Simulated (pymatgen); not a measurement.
# CsGe: X-ray and neutron lines compared

CsGe in the orthorhombic space group Cmcm, with a = 5.766 Å, b = 14.234 Å and c = 4.127 Å (computed by DFT). The two patterns below are simulations from the same structure, for X-rays of 0.6887 Å and neutrons of 1.622 Å (without magnetic scattering). The axis Q = 4π sin θ/λ doesn’t depend on the wavelength, so lines of the same planes stand at the same place.

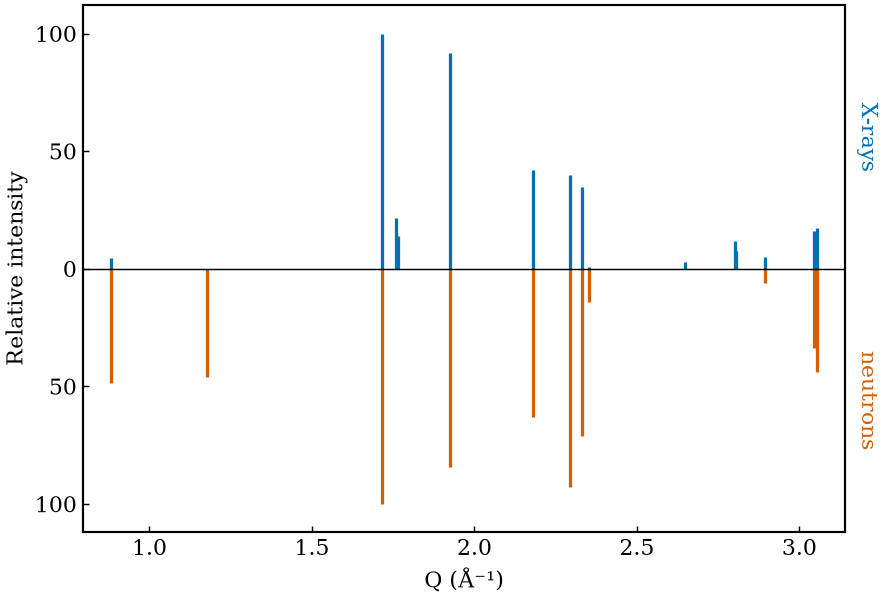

(130), at d = 3.664 Å, is the strongest line with both in the range shown. (131) goes from 40 % with X-rays to 93 % with neutrons. X-rays scatter from electrons, so Cs with 55 of them outweighs Ge with 32, and the atoms' scattering falls off towards high Q. Neutrons scatter from nuclei, without such a fall-off, and with scattering lengths that have nothing to do with the number of electrons: 5.4 fm for Cs and 8.2 fm for Ge. The X-ray pattern was computed with B factors of 1.1 to 1.3 Å², the neutron pattern with the atoms at rest. Both patterns are scaled to their strongest line in the range shown, and some weak lines are left out. Whether CsGe takes this structure at room conditions isn't tested here.

What the underlying runs cost (pymatgen, CsGe), all on 1 thread of Arm Neoverse N1, shared host:

| run | wall time |
| --- | --- |
| X-ray powder pattern | 2.3 s |
| neutron powder pattern | 2.3 s |
